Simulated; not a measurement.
Single-point calculation of Li3N

The run: single-point calculation of Li3N. Method and program: RKS LC-wPBE with omega 0.15 1/bohr/def2-TZVPD.

The geometry comes from this level: PBE-D4/def2-TZVPD.

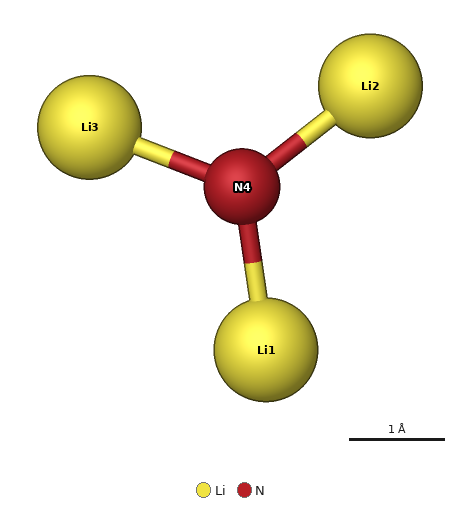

*The structure as given in the input (ball-and-stick view, seen on its broad side; atoms are numbered from 1 in the order of the input). Sticks mark near contacts.*

## Summary

```tsv
quantity	value
outcome	converged
total energy	−2100.7526 eV
SCF solution under orbital rotations	stable
HOMO	−4.37 eV
LUMO	0.01 eV
hardware	4 threads of AMD EPYC 7571, 15 GiB of memory available, shared host
wall time	1.2 s (CPU time 3.6 s)
peak memory	0.13 GiB
```

## The input
```yaml
crystal:
  periodic: [false, false, false]
  atoms:
    - {symbol: Li, position_ang: [0.057424, -1.664702, 0.459674]}
    - {symbol: Li, position_ang: [-1.057797, 0.502609, -1.270655]}
    - {symbol: Li, position_ang: [0.797157, 1.185896, 0.971780]}
    - {symbol: N, position_ang: [0.203216, -0.023813, -0.160809]}
basis:
  gaussian: {orbitals: def2-TZVPD, initial_orbitals: start.molden}
hamiltonian: {xc: {name: LC-wPBE, parameters: {omega: 0.15/bohr}}}
scf: {omitted_lower_state_checks: [starts]}
output: {orbitals: {seedname: orbitals}}
```

Launch command:
```bash
dft run in.yaml --threads 4 --pin off --events-out ev --progress --plain --max-ram 3916MiB
```

## Output
```
Functional definition: LC-wPBE
  name "LC-wPBE"
  cite "Vydrov & Scuseria, J. Chem. Phys. 125, 234109 (2006) doi:10.1063/1.2409292"
  cite "Heyd & Scuseria, J. Chem. Phys. 120, 7274 (2004) doi:10.1063/1.1668634"
  cite "Ernzerhof & Perdew, J. Chem. Phys. 109, 3313 (1998) doi:10.1063/1.476928"
  cite "Perdew, Burke & Ernzerhof, Phys. Rev. Lett. 77, 3865 (1996) doi:10.1103/PhysRevLett.77.3865"
  parent pbe
  parameter omega = 0.4/bohr
  exchange = pbe_x_sr(omega) + exact_x_lr(omega)
  correlation = pbe_c
  with omega = 0.15/bohr from the input
these checks for a lower state are left out or cut short: starts
674 factors; their error is unknown
160 factors; integrals over basis functions are off by at most 1.5e-5 eV
mean field evaluation 1: about -2100.7053 eV, gradient 7.1e0 eV
mean field evaluation 2: about -2100.7546 eV, gradient 6.6e-2 eV
mean field evaluation 4: about -2100.7526 eV, gradient 2.7e-4 eV
mean field -2100.75264784 eV, -77.2012358669 hartree, gradient 1.5e-5 eV, S^2 0.000000; 0 other end points of the search recorded, 0 dependent functions left out
reference -2100.75264788 eV, -77.2012358682 hartree; 8, 8 occupied and 80, 80 virtual orbitals, 674 factors
Total energy: -2100.75264788 eV, -77.2012358682 hartree
Checks for a lower state left out: starts
```

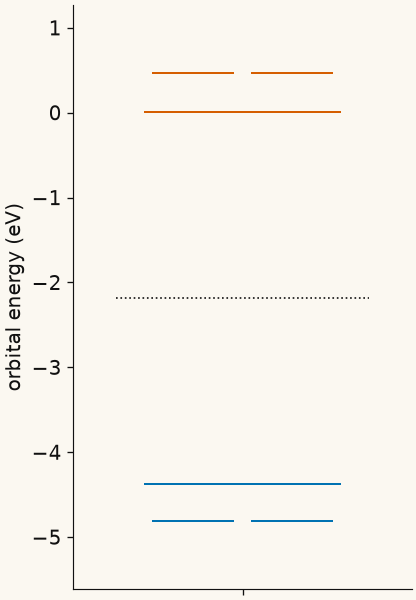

*Orbital energies near the frontier; the dotted line parts filled from empty levels, and levels within 0.02 eV of each other stand side by side.*

Highest filled −4.37 eV, lowest empty 0.01 eV, 4.38 eV apart.
